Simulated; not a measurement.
# Si_C (−1) in a 128-atom cell of C (Fd-3m)

One charge state (−1) of a substitutional impurity in C (Fd-3m), run in a cell of 128 host atoms with 1 C taken out and 1 Si put in.

Method: plane-wave PAW DFT, PBEsol; relaxation and single points of a defect supercell at fixed charge in a uniform background.

## (1) The structure

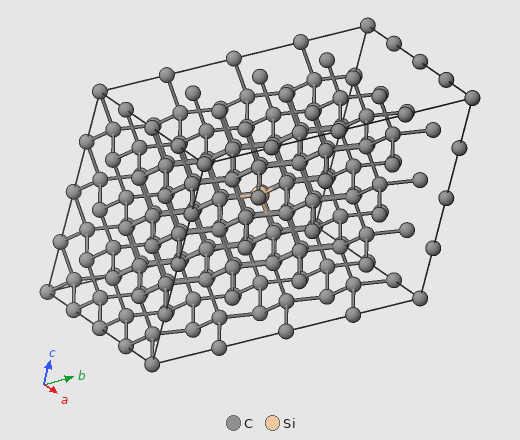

Start, viewed slightly off an axis; carbon grey, silicon light orange. Bonds to atoms that aren't drawn are left out. Some periodic images of atoms are drawn too.

The cell holds 128 atoms: 127 C and 1 Si. Its edges and angles: a = 10.052 Å, b = 10.052 Å, c = 10.052 Å, α = 60.0°, β = 60.0°, γ = 60.0°. It derives from C (space group Fd-3m). Nearest the centre at fractional (0.500, 0.500, 0.500): Si85 at 0.00 Å, C86 at 1.54 Å, C54 at 1.54 Å, C78 at 1.54 Å, C84 at 1.54 Å, C53 at 2.51 Å, C55 at 2.51 Å, C83 at 2.51 Å. The cell carries charge −1.

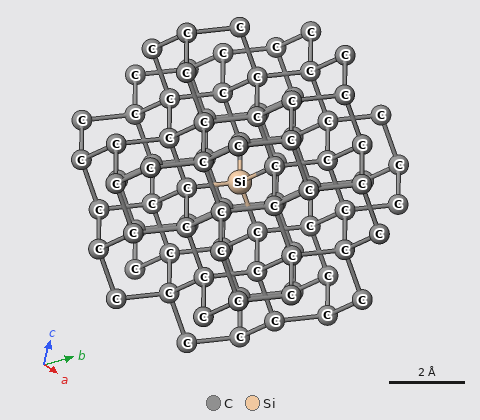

The atoms within 5 Å of the centre.

Known beforehand: the electronic dielectric constant, 5.87, and the static one, 5.87, from a response run on this crystal (DFPT, PBEsol) at that run's own cell.

The cell's shortest repeat is 10.1 Å.

The run is spin-polarised, with the moment locked to 1 μB.

## (2) Relaxing the atoms, PBEsol

Random displacements of about 0.05 Å break the site symmetry at the start, so that the relaxation can reach a distorted minimum if there is one. Forces are taken at one point at (¼, ¼, ¼). The cell holds 1 electron more than the neutral one, with a uniform background that keeps it neutral on the whole. The electron count is odd, so at least one spin is unpaired; this run locks the moment at 1 μB.

The input, qm1_M1.relax/input.yaml:

```yaml
crystal:
  lattice:
    - [0.0, 1.77688093, 1.77688093]
    - [1.77688093, 0.0, 1.77688093]
    - [1.77688093, 1.77688093, 0.0]
  atoms:
    - { symbol: C, position: [0.0, 0.0, 0.0] }
    - { symbol: C, position: [0.25, 0.25, 0.25] }
  supercell: [4, 4, 4]
  defects: [{ substitution: { at: 84, symbol: Si } }]
total_charge: -1
basis:
  ecutwfc: 420
  xc_grid: 2
hamiltonian:
  xc: pbesol
  pseudopotentials: { kind: paw, paw: { folder: soft_1 }, xc_functional: pbe }
kpoints:
  mp_grid: { grid: [1, 1, 1], shift: [0.25, 0.25, 0.25] }
magnetization:
  spin_polarized: true
  initial_magnetization: 1
  spin_locking: { lock_magnetization: hard }
scf:
  occupations: { method: fixed }
  max_iter: 60
output:
  forces: true
  charged_corrections: { epsilon: 5.87, static_epsilon: 5.87 }
relax:
  f_tol: 0.02
  max_steps: 80
  random_displacement: { amplitude: 0.05, seed: 6242 }
checkpoint:
  write: "../qm1_M1.relax.run"
  compress: false
  write_wavefunctions: true
  write_every: 100000
```

Launch:

```
dft run input.yaml --threads 4 --pin off --max-ram 7536MiB --backend cpu --events-out ev --progress --plain --runs-dir out
```

Numbers of over 12 decimals in the logs are rounded to 6 here.

What it wrote:

```text
[... repeated set-up lines and file paths are left out, and long positions are rounded to six places ...]
Engine: dft, aarch64-unknown-linux-gnu
Pseudopotentials: kind: paw
Pseudopotential: C, paw, valence charge 4, recommended cutoff 420 eV (normal), soft_1/C.paw
Pseudopotential: Si, paw, valence charge 4, recommended cutoff 420 eV (normal), soft_1/Si.paw
Functional definition: PBEsol
  exchange = pbesol_x
  correlation = pbesol_c
Crystal: 128 atoms, lattice volume = 718.100 Å³
Basis set: ecut = 420 eV, 14163 PW (Γ), exchange–correlation on 144×144×144 points (8 copies of the dense FFT grid, shifted against one another)
Bands: 385, of which v1, the nominal top of the filled ones, is band 257 counted from 1 (256 counted from 0)
Symmetry: 1 space group operations
k-points: 1
Non-local potential: C, projectors of the file, l = 0: 2, l = 1: 2, l = 2: 1
Non-local potential: Si, projectors of the file, l = 0: 2, l = 1: 2, l = 2: 1
PAW form: soft (Blöchl's): semilocal exchange-correlation on the pseudo side does not see the compensation charge
PAW frozen core: C, regenerated for the run's functional, and the local potential with it (the file was generated under x = pbe(κ = 0.804, μ = 0.219515), c = pbe(β = 0.066725))
PAW frozen core: Si, regenerated for the run's functional, and the local potential with it (the file was generated under x = pbe(κ = 0.804, μ = 0.219515), c = pbe(β = 0.066725))
PAW one-centre angular grid: C, 110 points (default); XC on 64 Gauss nodes
PAW one-centre angular grid: Si, 110 points (default); XC on 64 Gauss nodes
Initial density: superposition of atomic densities (chi_scale 0.1, normalization cell, long waves kept (reshape's long-wave potential 0.16 eV rms))
Starting moments: Σ|m| = 1 μB on 128 of 128 sites
Initial wavefunctions: pseudopotential atomic-orbital guess
Functional: x = pbesol(κ = 0.804, μ = 0.123457), c = pbesol(β = 0.046)
SCF iter   1: F=—  HF=-31953.305340 eV  |F-HF|=—  |Δ(HF+E_count)|=         —  Δρ=7.24e-2 (↑7.22e-2 ↓7.24e-2)  dr2=1.14e2  dr2_m=2.84e-2  M=1.000 μB ∫|m|=1.000 μB  β_m=0.30  ethr=3.10e-3  ⟨swp⟩=6.0  Hψ=2616  notcnv=0  defer=248
preconditioner: auto → Resta (q_TF=auto, 2.580 Å⁻¹)  ε∞=4.3  [insulator: Δε(μ)=0.135 eV  Ē_g=17.219 eV  n_scr=180 (ndim 8)  ℏωp=31.4 eV  f_vac=0.000  ε∞_Penn≈4.3]
spin=Collinear: Resta preconditioning applied to the charge; magnetization (m = ρ↑ − ρ↓) channel mixes plain (no charge-response kernel on spin).
SCF iter   2: F=—  HF=-31932.570228 eV  |F-HF|=—  |Δ(HF+E_count)|=    2.07e1  Δρ=5.20e-2 (↑5.18e-2 ↓5.20e-2)  dr2=5.72e1  dr2_m=3.21e-3  M=1.000 μB ∫|m|=1.003 μB  β_m=0.65  ethr=3.10e-3  ⟨swp⟩=4.0  Hψ=1323  notcnv=0  defer=247
SCF iter   3: F=—  HF=-31910.662915 eV  |F-HF|=—  |Δ(HF+E_count)|=    2.19e1  Δρ=5.48e-3 (↑5.48e-3 ↓4.95e-3)  dr2=6.90e-1  dr2_m=8.44e-3  M=1.000 μB ∫|m|=1.036 μB  β_m=0.67  ethr=3.10e-3  ⟨swp⟩=3.5  Hψ=1081  notcnv=0  defer=250
SCF iter   4: F=—  HF=-31910.667278 eV  |F-HF|=—  |Δ(HF+E_count)|=   4.36e-3  Δρ=2.22e-3 (↑2.22e-3 ↓2.05e-3)  dr2=5.27e-2  dr2_m=1.41e-3  M=1.000 μB ∫|m|=1.037 μB  β_m=0.83  ethr=1.34e-4  ⟨swp⟩=4.0  Hψ=1355  notcnv=0  defer=253
SCF iter   5: F=—  HF=-31910.710965 eV  |F-HF|=—  |Δ(HF+E_count)|=   4.37e-2  Δρ=3.09e-4 (↑3.09e-4 ↓3.01e-4)  dr2=2.37e-3  dr2_m=1.87e-5  M=1.000 μB ∫|m|=1.032 μB  β_m=0.83  ethr=1.03e-5  ⟨swp⟩=3.5  Hψ=997  notcnv=0  defer=253
SCF iter   6: F=—  HF=-31910.710644 eV  |F-HF|=—  |Δ(HF+E_count)|=   3.21e-4  Δρ=8.77e-5 (↑8.77e-5 ↓8.17e-5)  dr2=1.30e-4  dr2_m=2.57e-6  M=1.000 μB ∫|m|=1.033 μB  β_m=0.81  ethr=4.62e-7  ⟨swp⟩=2.5  Hψ=1083  notcnv=0  defer=251
SCF iter   7: F=—  HF=-31910.710689 eV  |F-HF|=—  |Δ(HF+E_count)|=   4.51e-5  Δρ=2.54e-5 (↑2.54e-5 ↓2.21e-5)  dr2=6.67e-6  dr2_m=3.02e-7  M=1.000 μB ∫|m|=1.033 μB  β_m=0.87  ethr=1.95e-9  ⟨swp⟩=2.5  Hψ=2234  notcnv=0
SCF iter   8: F=-31910.710694 eV  HF=-31910.710694 eV  |F-HF|=1.90e-7  |Δ(HF+E_count)|=   5.59e-6  Δρ=5.38e-6 (↑5.38e-6 ↓4.12e-6)  dr2=5.00e-7  dr2_m=2.42e-8  M=1.000 μB ∫|m|=1.033 μB  ethr=1.30e-9  ⟨swp⟩=3.0  Hψ=1586  notcnv=0
SCF 1 converged in 8 iterations: F = -31910.710694 eV  dr2 = 5.00e-7
  greatest PAW one-centre occupation: 0.806 electrons in one spin orbital (limit 2), on the Si atom at site 84 (counted from 0), in its partial waves of l = 0
relax step   1: F+E_penalty+E_count = -31910.71069426 eV  Δ(F+E_penalty+E_count) = +0.000e0 eV  max|allowed force component| = 9.788e0 eV/Å  Δτ_max = 0.0000 Å  (8 SCF iters, dr2 threshold 1.00e-5 eV, accepted)
[... the SCF cycles and remarks between the steps are left out from here to the last step ...]
relax step   2: F+E_penalty+E_count = -31919.38296964 eV  Δ(F+E_penalty+E_count) = -8.672e0 eV  max|allowed force component| = 4.200e0 eV/Å  Δτ_max = 0.0996 Å  (5 SCF iters, dr2 threshold 1.00e-4 eV, accepted)
relax step   3: F+E_penalty+E_count = -31921.57739244 eV  Δ(F+E_penalty+E_count) = -2.194e0 eV  max|allowed force component| = 2.040e-1 eV/Å  Δτ_max = 0.0946 Å  (6 SCF iters, dr2 threshold 1.00e-4 eV, accepted)
relax step   4: F+E_penalty+E_count = -31921.58209737 eV  Δ(F+E_penalty+E_count) = -4.705e-3 eV  max|allowed force component| = 2.967e-1 eV/Å  Δτ_max = 0.0181 Å  (6 SCF iters, dr2 threshold 2.60e-6 eV, accepted)
relax step   5: F+E_penalty+E_count = -31921.60743576 eV  Δ(F+E_penalty+E_count) = -2.534e-2 eV  max|allowed force component| = 8.212e-2 eV/Å  Δτ_max = 0.0141 Å  (5 SCF iters, dr2 threshold 5.50e-6 eV, accepted)
relax step   6: F+E_penalty+E_count = -31921.60889455 eV  Δ(F+E_penalty+E_count) = -1.459e-3 eV  max|allowed force component| = 1.735e-1 eV/Å  Δτ_max = 0.0068 Å  (6 SCF iters, dr2 threshold 5.16e-7 eV, accepted)
relax step   7: F+E_penalty+E_count = -31921.60942208 eV  Δ(F+E_penalty+E_count) = -5.275e-4 eV  max|allowed force component| = 1.112e-1 eV/Å  Δτ_max = 0.0067 Å  (5 SCF iters, dr2 threshold 2.30e-6 eV, accepted)
relax step   8: F+E_penalty+E_count = -31921.61316877 eV  Δ(F+E_penalty+E_count) = -3.747e-3 eV  max|allowed force component| = 3.769e-2 eV/Å  Δτ_max = 0.0023 Å  (5 SCF iters, dr2 threshold 5.09e-6 eV, accepted)
relax step   9: F+E_penalty+E_count = -31921.61325640 eV  Δ(F+E_penalty+E_count) = -8.763e-5 eV  max|allowed force component| = 2.208e-2 eV/Å  Δτ_max = 0.0009 Å  (5 SCF iters, accepted)
relax step  10: F+E_penalty+E_count = -31921.61329349 eV  Δ(F+E_penalty+E_count) = -3.709e-5 eV  max|allowed force component| = 9.063e-3 eV/Å  Δτ_max = 0.0006 Å  (5 SCF iters, accepted)
SCF iter   1: F=—  HF=-31921.614055 eV  |F-HF|=—  |Δ(HF+E_count)|=         —  Δρ=6.87e-5 (↑6.87e-5 ↓4.29e-5)  dr2=6.30e-5  dr2_m=6.52e-6  M=1.000 μB ∫|m|=1.044 μB  β_m=0.30  ethr=1.04e-7  ⟨swp⟩=5.0  Hψ=1431  notcnv=0  defer=250
SCF iter   2: F=—  HF=-31921.613331 eV  |F-HF|=—  |Δ(HF+E_count)|=   7.24e-4  Δρ=5.04e-5 (↑5.04e-5 ↓2.94e-5)  dr2=2.95e-5  dr2_m=3.80e-6  M=1.000 μB ∫|m|=1.044 μB  β_m=0.65  ethr=1.23e-8  ⟨swp⟩=2.0  Hψ=791  notcnv=0  defer=243
SCF iter   3: F=—  HF=-31921.613329 eV  |F-HF|=—  |Δ(HF+E_count)|=   2.09e-6  Δρ=8.45e-6 (↑8.45e-6 ↓3.41e-6)  dr2=5.42e-7  dr2_m=1.31e-7  M=1.000 μB ∫|m|=1.044 μB  β_m=0.75  ethr=5.74e-9  ⟨swp⟩=2.0  Hψ=1024  notcnv=0  defer=243
iter 4 did not close the SCF: its close was put off for a magnetic moment that had not settled (scf_convergence_deferred on its scf_iter line)
SCF iter   4: F=-31921.613329 eV  HF=-31921.613329 eV  |F-HF|=2.80e-9  |Δ(HF+E_count)|=   2.04e-7  Δρ=2.07e-6 (↑2.07e-6 ↓1.52e-6)  dr2=5.19e-8  dr2_m=5.59e-9  M=1.000 μB ∫|m|=1.044 μB  β_m=0.87  ethr=1.95e-11  ⟨swp⟩=4.5  Hψ=1964  notcnv=0
SCF iter   5: F=-31921.613329 eV  HF=-31921.613329 eV  |F-HF|=1.24e-9  |Δ(HF+E_count)|=   1.31e-8  Δρ=3.71e-7 (↑3.71e-7 ↓3.67e-7)  dr2=3.07e-9  dr2_m=4.97e-11  M=1.000 μB ∫|m|=1.044 μB  ethr=1.01e-11  ⟨swp⟩=1.0  Hψ=1819  notcnv=0
SCF 11 converged in 5 iterations: F = -31921.613329 eV  dr2 = 3.07e-9
relax step  11: F+E_penalty+E_count = -31921.61332897 eV  Δ(F+E_penalty+E_count) = -3.548e-5 eV  max|allowed force component| = 8.342e-3 eV/Å  Δτ_max = 0.0010 Å  (5 SCF iters, accepted)
NSCF: frozen V_eff on 1 k-points
the band table was solved once a step of the walk had ended and its energy, with any forces and stress, was formed, with the checks that follow a solve (3655 applications of the Hamiltonian). They found nothing against the state; [...]
SCF converged after 5 iterations
Magnetization: 1.0000 μB (257.0000 up, 256.0000 down)
Absolute magnetization: 1.0462 μB (∫|ρ↑−ρ↓|, with the PAW one-centre terms)
Spin contamination: 0.0001 ħ² per cell (⟨S²⟩ above its minimum at these occupations)
Per-site moments (μB) at R_I (Å): [(0.00095123, 0.634311), (0.000155945, 0.634000), (0.000612069, 0.633489), [... 125 left out ...]
Free energy (F): -31921.613329 eV
Harris-Foulkes:  -31921.613329 eV  (|F-HF|=1.24e-9)
Internal energy: -31921.613329 eV  (E = F + TS)
E sigma→0 (E₀):  -31921.613329 eV
Fermi energy:    18.046254 (↑ 18.046254, ↓ 13.526425) eV
--- Per-component energies (eV) ---
  E_band       = 2362.422176
  E_kinetic    = 11560.201700
  E_local      = -6988.368722  (includes V_loc(G=0)·N_el)
  E_nonlocal   = 2952.589785
  E_hartree    = 1695.501941
  E_xc         = -6111.278679
  E_vxc        = -7551.401644  (∫ρ·V_xc dr)
  E_paw        = -12706.915407  (= ΣΔE_a)
  E_vpaw       = -1001.605512  (= ΣTr[D̂ρ^β])
  E_aug_tail   = 0.002643  (compensation charges beyond the density's cutoff)
  E_ewald      = -22326.057912
  E_core_change = 2.711322  (= ΣΔE_core)
  E_smearing   = -0.000000  (= −TS)
  E_closure    = -0.000000  (closes the sum)
  E_deformation_potential = -21.987935  (in the stress; not in F)
  Σ components = -31921.613329   (vs F -31921.613329, Δ=0.00e0)
--- Forces (eV/Å), atoms counted from 1 ---
  atom   1  C     -0.00040543    -0.00001580     0.00025154
  atom   2  C      0.00011701    -0.00041444     0.00074089
  [... 50 atoms left out ...]
  atom  53  C      0.00084870     0.00233500    -0.00293860
  atom  54  C      0.00073185    -0.00234671     0.00201187
  atom  55  C      0.00062127    -0.00139266    -0.00171619
  [... 5 atoms left out ...]
  atom  61  C     -0.00110300     0.00180674     0.00330334
  [... 16 atoms left out ...]
  atom  78  C     -0.00140753     0.00094013     0.00150904
  atom  79  C     -0.00033800     0.00203413    -0.00015035
  [... 4 atoms left out ...]
  atom  84  C      0.00446463     0.00033403     0.00202054
  atom  85  Si    -0.00227298     0.00236178    -0.00834201
  atom  86  C      0.00012647    -0.00230918     0.00179225
  atom  87  C     -0.00091038     0.00146911     0.00087752
  [... 41 atoms left out ...]
  max |Σ_I F_I| component: 1.15e-5 eV/Å
--- Charged-cell corrections in eV (Makov–Payne, q = -1.000 e, ε = 5.870) ---
  F (periodic)     = -31921.613329  (uncorrected; the corrections below are reported, never added to it)
  E_corr1          = +0.395605  (monopole, q²α_M/2εL)
  F Makov-Payne    = -31921.217724  (F + E_corr1; no measured alignment; for a localised charge, not one spread in a band: unchecked)
  no potential alignment in this run, which stands beside a crystal: run the host's input off dft write-host-input, and read the two finished runs by dft place-levels (neither reads a slab, a wire or a sheet, whose cell leaves a vacuum)
--- Band table (eV) ---
  k-point 0 ↑: bands = ["-7.9763", "-7.1086", "-6.5602", "-6.5571", [... 377 left out ...] "24.5153", "24.5835", "24.5854", "24.6162"]
  k-point 0 ↓: bands = ["-7.9615", "-7.0938", "-6.5456", "-6.5428", [... 377 left out ...] "24.5341", "24.5952", "24.6055", "24.6311"]
--- Relaxed structure (11 steps of the walk, 11 accepted, 0 SCFs on fresh bases) ---
  F+E_penalty+E_count = -31921.61332897 eV   max|allowed force component| = 8.342e-3 eV/Å
  atoms:
    - { symbol: C, position: [-0.000109, 0.000254, -0.000298] }
    - { symbol: C, position: [0.062507, 0.062543, 0.062315] }
    [... 50 atoms left out ...]
    - { symbol: C, position: [0.244240, 0.500815, 0.501108] }
    - { symbol: C, position: [0.289758, 0.569880, 0.570033] }
    - { symbol: C, position: [0.244898, 0.500582, 0.753118] }
    [... 5 atoms left out ...]
    - { symbol: C, position: [0.244605, 0.753409, 0.500620] }
    [... 16 atoms left out ...]
    - { symbol: C, position: [0.570008, 0.290303, 0.569818] }
    - { symbol: C, position: [0.500916, 0.244561, 0.753437] }
    [... 4 atoms left out ...]
    - { symbol: C, position: [0.570274, 0.569833, 0.289542] }
    - { symbol: Si, position: [0.499567, 0.500600, 0.499362] }
    - { symbol: C, position: [0.570011, 0.569938, 0.569808] }
    - { symbol: C, position: [0.500805, 0.500792, 0.753301] }
    [... 41 atoms left out ...]
```

Wall time 5.4 min (4 threads of Arm Neoverse V1, shared host); peak memory 3.3 GiB; 21 min of CPU time.

The steps of the relaxation:

| step | energy less that of the first step (eV) | largest force component (eV/Å) |
| --- | --- | --- |
| 1 | 0.0000 | 9.7879 |
| 2 | -8.6723 | 4.1995 |
| 3 | -10.8667 | 0.2040 |
| 4 | -10.8714 | 0.2967 |
| 5 | -10.8967 | 0.0821 |
| 6 | -10.8982 | 0.1735 |
| 7 | -10.8987 | 0.1112 |
| 8 | -10.9025 | 0.0377 |
| 9 | -10.9026 | 0.0221 |
| 10 | -10.9026 | 0.0091 |
| 11 | -10.9026 | 0.0083 |

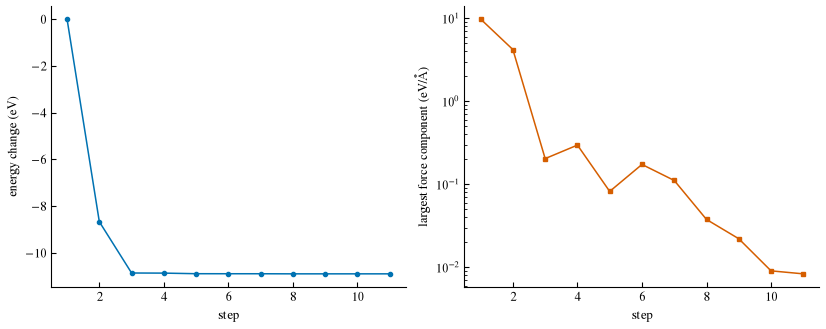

Energy and largest force along the relaxation.

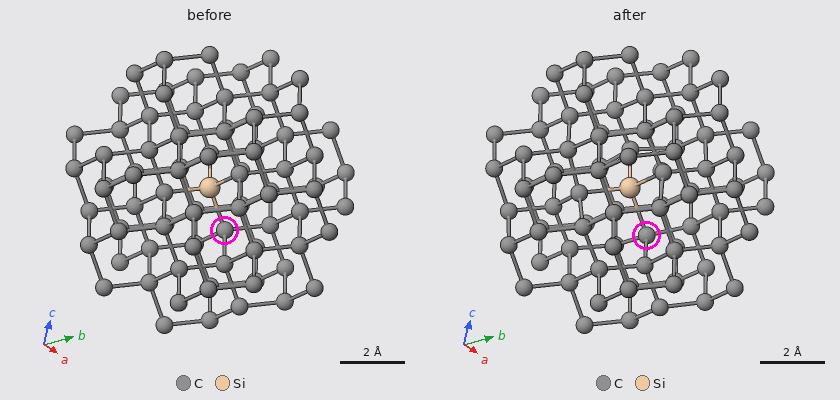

Before and after: the atoms that start within 5 Å of the centre. C84, which moves most, is ringed if it is among them.

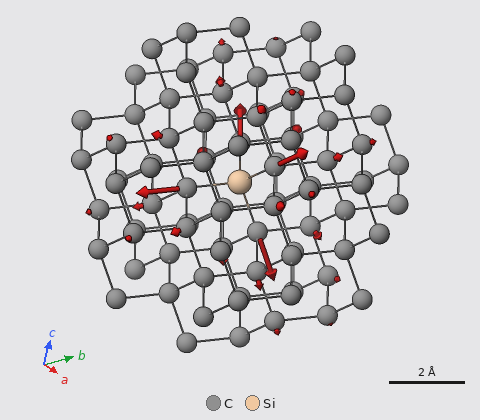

Displacements in the relaxation from the typed sites near the centre, exaggerated; the longest in the cell stands for 0.19 Å.

The atoms that moved most (Å, from the sites as typed, ahead of the random displacement):

| atom | dx | dy | dz | length |
| --- | --- | --- | --- | --- |
| C84 | -0.110 | -0.107 | 0.107 | 0.187 |
| C54 | 0.107 | -0.107 | -0.109 | 0.187 |
| C86 | 0.106 | 0.107 | 0.106 | 0.184 |
| C78 | -0.105 | 0.107 | -0.105 | 0.182 |
| C83 | -0.036 | -0.031 | 0.015 | 0.050 |
| C53 | 0.015 | -0.032 | -0.035 | 0.050 |
| C109 | -0.032 | 0.032 | -0.013 | 0.048 |
| C79 | -0.013 | 0.032 | -0.032 | 0.047 |

The largest force component ends at 0.0083 eV/Å, within the tolerance of 0.02 eV/Å. The energy fell by 10.90 eV, counted from the randomly displaced start.

Neighbours of Si85 at the end:

| atom | distance (Å) |
| --- | --- |
| C54 | 1.722 |
| C84 | 1.722 |
| C86 | 1.725 |
| C78 | 1.726 |
| C93 | 2.552 |
| C91 | 2.552 |
| C61 | 2.552 |
| C55 | 2.555 |
| C115 | 2.555 |
| C53 | 2.557 |
| C83 | 2.557 |
| C77 | 2.559 |
| C87 | 2.560 |
| C117 | 2.560 |
| C79 | 2.564 |
| C109 | 2.564 |

[end of part 1 of 2]

[Logs are printed without paths, hosts, clocks, repeated set-up lines and the standing remarks that a program may print on its own settings, such as how far it seeks lower states.]

[Hosts, paths, dates, database ids (printed as entryN), source tags and the programs' standing remarks are cut or masked in the printed files.]

[A defect's name tells the site on which it was built; relaxed atoms can leave that site.]

[For some hosts the program warned that the k-mesh of the response run may be too coarse for force constants and the static dielectric constant; such warnings are not shown here.]
